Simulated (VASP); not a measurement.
# Structure of MnPt₃

MnPt₃ (space group Pm3̄m, No. 221), a = 3.836 Å. The picture shows the structure after relaxing cell and atoms with PBEsol with D3(BJ) dispersion in VASP.

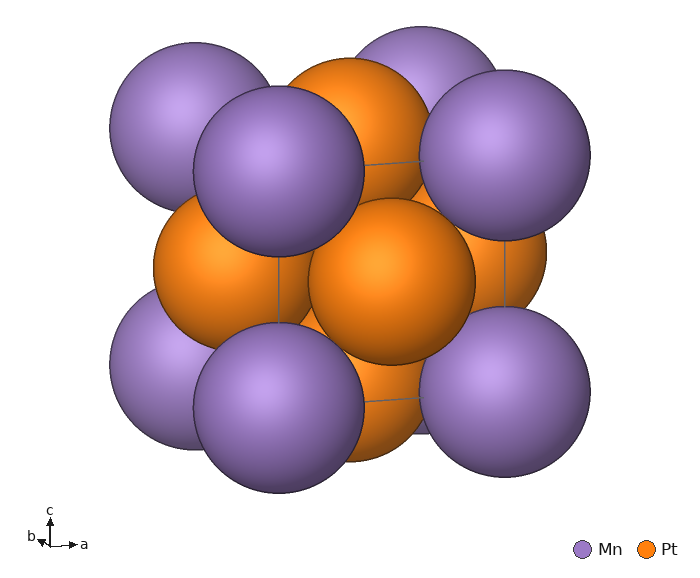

Balls are drawn so that nearest neighbours touch.

Each Mn has twelve Pt neighbours, 2.71 Å away, at the corners of a regular cuboctahedron. Each Pt has eight Pt and four Mn neighbours, 2.71 Å away, at the corners of a regular cuboctahedron.

With 1 formula unit in a cell of 56.4 Å³ the density is 18.84 g/cm³. The relaxed cell's volume is 4.9 % smaller than the measured one.

Run time: 58 s on 2 MPI ranks of Intel Xeon 6975P-C (Granite Rapids), shared host (VASP, cell relaxation, PBEsol+D3(BJ), spin-polarised, MnPt3, 4 atoms, k-mesh 5×5×5, cutoff 520 eV).
